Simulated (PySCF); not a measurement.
# C4H4 (1-buten-3-yne): SVWN5/cc-pVDZ

Aim: the energy change on altering one bond length of C4H4 (1-buten-3-yne) at SVWN5/cc-pVDZ, from 2 runs. The job is set up through a Python script.

Program for the calculation: PySCF 2.14.0.

1 further run of the same task is left out (set aside as unsound or not needed).

**Measured values to compare with.**

From NIST CCCBDB, for the gas: dipole moment 0.22 D.

The results are compared with them further down.

## Step 1: The structure to begin with

C4H4: 8 atoms, total charge 0, spin state singlet. SMILES: `C#CC=C`. The shape is that of a PBE0-D4/def2-TZVP optimisation.

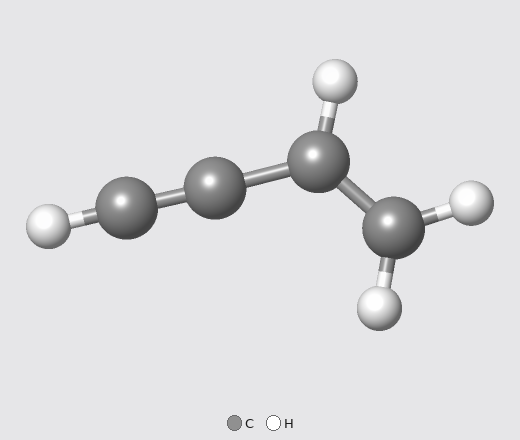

Viewed from a chosen angle; carbon grey, hydrogen white.

## Step 2: A single-point energy at SVWN5/cc-pVDZ

The input, input.py:

```python
from pyscf import gto, dft

molecule = gto.M(
    atom='''
C   -1.091410   1.580200  -0.894340
C   -0.344360   0.836000  -0.315100
C    0.557310  -0.009980   0.378930
C    0.447630  -1.336260   0.433930
H   -1.757270   2.231190  -1.409380
H    1.379720   0.485740   0.888310
H    1.169620  -1.929270   0.981270
H   -0.361240  -1.857610  -0.063610
''',
    max_memory=1860,
    basis='cc-pvdz',
    verbose=3,
    charge=0,
)

ks = dft.RKS(molecule, xc='svwn')
ks.grids.level = 5
ks.conv_tol = 1e-10
ks.kernel()
if not ks.converged:
    ks = ks.newton().run(ks.mo_coeff, ks.mo_occ)

e_tot = ks.e_tot
print(f'total energy: {e_tot:.8f} hartree')
```

The run is started by

```
$ OMP_NUM_THREADS=1 python input.py
```

Output:

```text
converged SCF energy = -153.277447311172
total energy: -153.27744731 hartree
```

Run time: 8.7 s. Hardware: 1 thread of Arm Neoverse V2, shared host; peak memory 0.24 GiB.

## Step 3: The distorted shape, same level

The input, input.py:

```python
from pyscf import gto, dft

system = gto.Mole()
system.atom = '''
C   -0.991517   1.482537  -0.817073
C   -0.244467   0.738337  -0.237833
C    0.657203  -0.107643   0.456197
C    0.547523  -1.433923   0.511197
H   -1.757270   2.231190  -1.409380
H    1.479613   0.388077   0.965577
H    1.269513  -2.026933   1.058537
H   -0.261347  -1.955273   0.013657
'''
system.spin = 0
system.verbose = 3
system.basis = 'cc-pvdz'
system.charge = 0
system.max_memory = 1860
system.build()

myscf = dft.RKS(system, xc='svwn')
myscf.grids.level = 5
myscf.conv_tol = 1e-10
myscf.kernel()
if not myscf.converged:
    myscf = myscf.newton().run(myscf.mo_coeff, myscf.mo_occ)

e_tot = myscf.e_tot
print('E(%s) = %.9f' % ('SVWN5', e_tot))
```

The run is started by

```
$ OMP_NUM_THREADS=1 python input.py
```

Output:

```text
converged SCF energy = -153.266782288356
E(SVWN5) = -153.266782288
```

Wall time 8.7 s (1 thread of Arm Neoverse V2, shared host); peak memory 0.24 GiB.

## Step 4: Outcome

Level: SVWN5/cc-pVDZ.

| quantity | value |
| --- | --- |
| first shape: total energy | -153.27745 Eh |
| first shape: dipole moment | 0.34 D |
| first shape: HOMO energy | -6.14 eV |
| first shape: LUMO energy | -1.89 eV |
| first shape: HOMO–LUMO gap | 4.25 eV |
| distorted shape: total energy | -153.26678 Eh |
| distorted shape: dipole moment | 0.14 D |
| distorted shape: HOMO energy | -6.10 eV |
| distorted shape: LUMO energy | -1.85 eV |
| distorted shape: HOMO–LUMO gap | 4.25 eV |
| energy change with the C1–H5 bond stretched from 1.064 to 1.224 Å | 0.290 eV |

**Reading.** With the C1–H5 bond stretched from 1.064 to 1.224 Å the energy rises by 0.29 eV (28.0 kJ/mol). The first shape isn't relaxed at this level, so the change isn't measured from a minimum. The measured dipole moment is 0.22 D (NIST CCCBDB); the computed value is 0.12 D (53 %) too high. Mulliken charges (distorted shape) run from -0.61 on C1 to +0.51 on C2.
